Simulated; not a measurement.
# Relaxation around H on the O site in LaOF

H on the O site in LaOF, a crystal with space group P4/nmm: neutral, in a supercell of 24 atoms whose total spin moment was set to 1 μB. The atoms were relaxed with PBEsol.

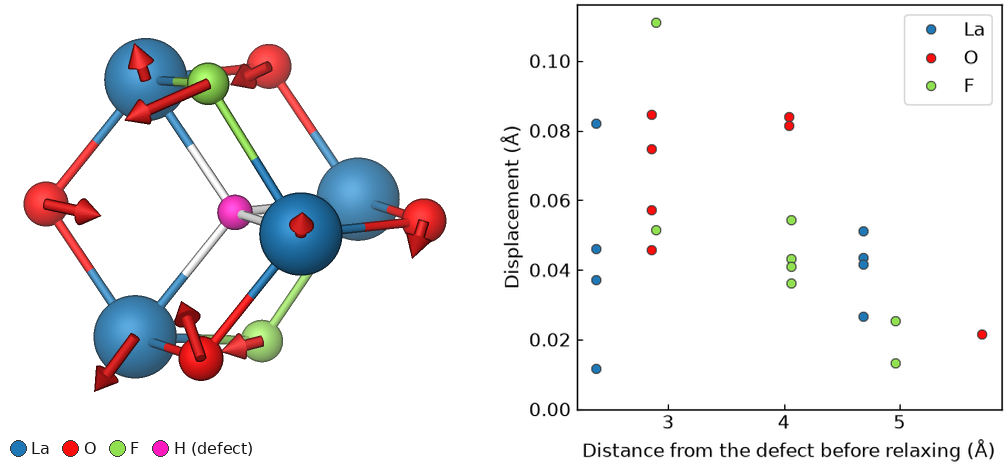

Left: the surroundings of the defect before relaxing, with arrows 13 times as long as the displacements. Right: how far each other atom moves.

The nearest neighbours of the H atom are four La. Their distance from it grows from 2.37 to 2.41 Å on average. They don't all do so alike: afterwards they lie between 2.37 and 2.44 Å away. The largest displacement of another atom is 0.11 Å; beyond 4.0 Å, half the shortest distance between a defect and its periodic image, no atom moves by more than 0.06 Å.

Measured cost: 77 s on 2 threads of Arm Neoverse V2, shared host (relaxation of atoms, PBEsol, spin-polarised, La8HO7F8, 24 atoms, k-mesh 1×1×1, cutoff 420 eV).
